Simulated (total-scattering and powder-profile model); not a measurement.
# CuRh₂S₄: how vibrations blur the distances

Ferrorhodsite (CuRh₂S₄) (space group Fd3̄m, No. 227), a = 9.890 Å. G(r) was computed for neutrons from the same positions with three strengths of thermal motion, and cut at Q = 40 Å⁻¹.

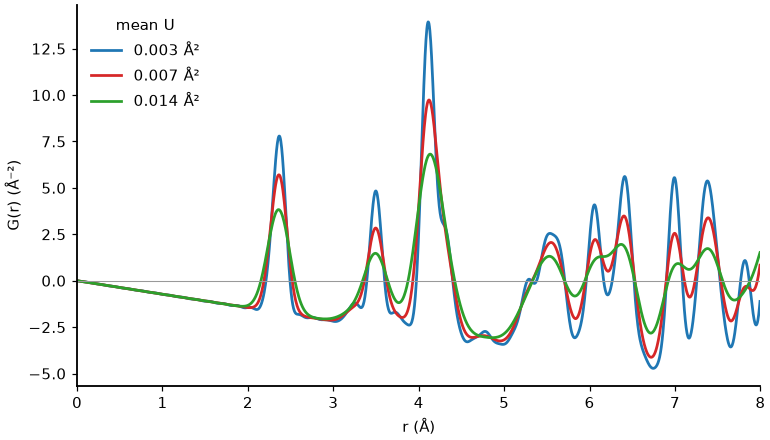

The highest peak shown, at 4.11 Å, sinks from 13.9 to 6.8 Å⁻² as the mean square displacement of the atoms (along one direction) goes from 0.003 to 0.014 Å². A pair's distance spreads by the displacements of both atoms, so its peak has the variance Uᵢ + Uⱼ; the number of pairs, and with it the area, stays. The model lets near neighbours move partly together, which keeps the first peaks sharper than the far ones.
